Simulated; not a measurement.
# Formation energy of F_i in CaF₂

An F interstitial, placed in a void with 8 neighbours (F_i) in CaF₂ (Fm3̄m), in a supercell of 81 atoms. The energies are r²SCAN results of an electronic-structure code, at geometries from PBEsol. Zero on the horizontal axis is the valence edge.

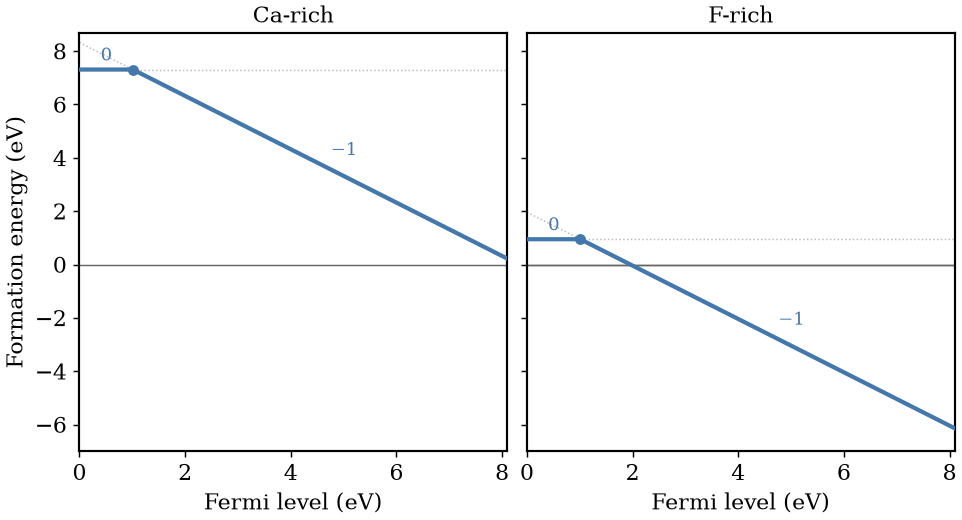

As the Fermi level rises through the gap, the lowest state goes 0 → −1. The transition level is ε(0/−1) = 1.01 eV, counted from the valence edge. Going from Ca-rich to F-rich conditions lowers all formation energies by 6.36 eV and leaves the transition levels where they are. Dotted lines continue the other charge states. Under F-rich conditions the energy falls below zero for some positions of the Fermi level, where the crystal would take up the defect by itself. Each limit is set by that element alone; where another compound of these elements is stable, the true range is narrower. Charge states from +1 to −1 were run. In charge state +1 carriers would sit in a band of the host, so it is left out. Only this site was run; in some charge states another one may be lower. The corrections for finite cell size reach 0.15 eV. The gap is 8.09 eV in r²SCAN, as a rule still less than the measured one.

Values given without a source come from calculations.

Measured cost of this study's runs, whether or not they are used above, all on 4 threads of Arm Neoverse V1, shared host:

| run | level | formula | atoms | charge | k-mesh | cutoff | wall time |
| --- | --- | --- | --- | --- | --- | --- | --- |
| SCF | r2SCAN | Ca27F55 | 82 | -1 | 1×1×1 | 500 eV | 70 s |
| SCF | r2SCAN, spin-polarised | Ca27F55 | 82 | 0 | 1×1×1 | 500 eV | 3.4 min |
| SCF | r2SCAN | Ca27F55 | 82 | +1 | 1×1×1 | 500 eV | 2 min |
| SCF | r2SCAN, spin-polarised | Ca27F55 | 82 | +1 | 1×1×1 | 500 eV | 4.1 min |
| SCF and bands | r2SCAN | CaF2 | 3 | 0 | 3×3×3 | 500 eV | 1.9 s |
| place-levels (post-processing) | r2SCAN | Ca27F55 | 82 | 0 | – | – | 0.32 s |

Each time is that of one step. Some steps read the files of earlier runs, which need not all be listed here.
